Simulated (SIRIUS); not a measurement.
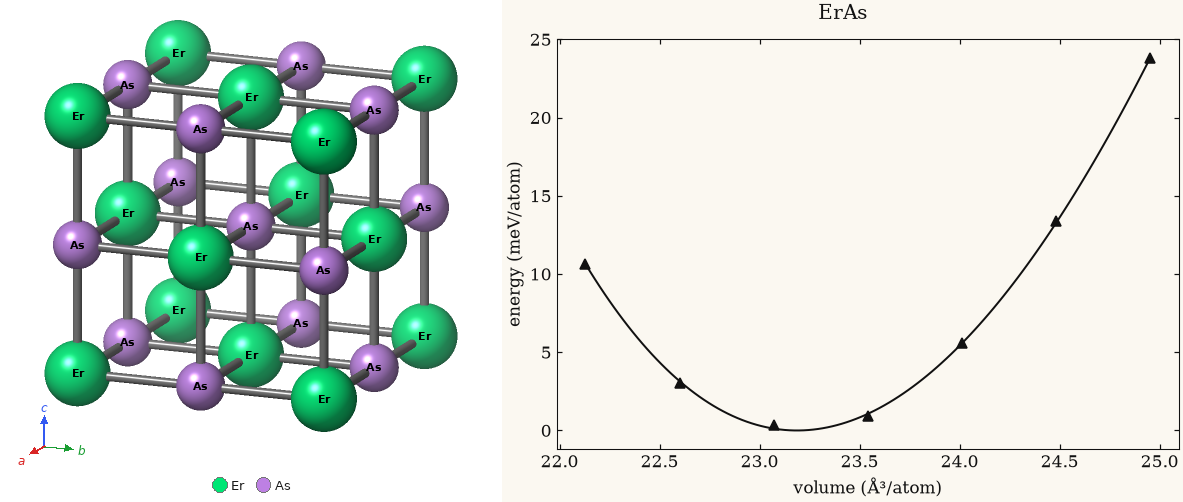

Plotted: energy against volume for ErAs, space group Fm-3m (No. 225). The conventional cell is drawn beside the plot.

Starting cell:
```xyz
2
Lattice="0.0000 2.8660 2.8660 2.8660 0.0000 2.8660 2.8660 2.8660 0.0000" Properties=species:S:1:pos:R:3 pbc="T T T"
Er    0.0000    0.0000    0.0000
As    2.8660    2.8660    2.8660
```

Calculation (SIRIUS 7.12.0): all-electron LAPW DFT, collinear spins; energies at scaled volumes of the given cell, shape and fractions fixed, counted from the fit's minimum, third-order Birch-Murnaghan fit. Level: PBEsol, collinear spin.

| setting | value |
| --- | --- |
| k mesh | 8×8×8 |
| occupations | Fermi–Dirac |
| smearing width | 0.05 eV |
| potentials | all electron FP LAPW |
| program settings | basis apw+lo standard, gk cutoff 3.51 1/bohr, pw cutoff 20 1/bohr |

Q: How stiff is the solid, and where is its volume at rest?

A: A third-order Birch–Murnaghan fit gives V0 = 23.19 Å³/atom, B0 = 64.9 GPa and B′ = 4.5.

Note: may lie on a higher state.

The computed values:

```tsv
volume (Å³/atom)	energy (meV/atom)
22.13	10.66
22.60	3.04
23.07	0.34
23.54	0.90
24.01	5.56
24.48	13.36
24.95	23.81
```

Timing: the PBEsol equation of state behind this (2 atoms in its input) took 30 min of wall time on one thread of Arm Neoverse V2. The host was shared with other jobs.
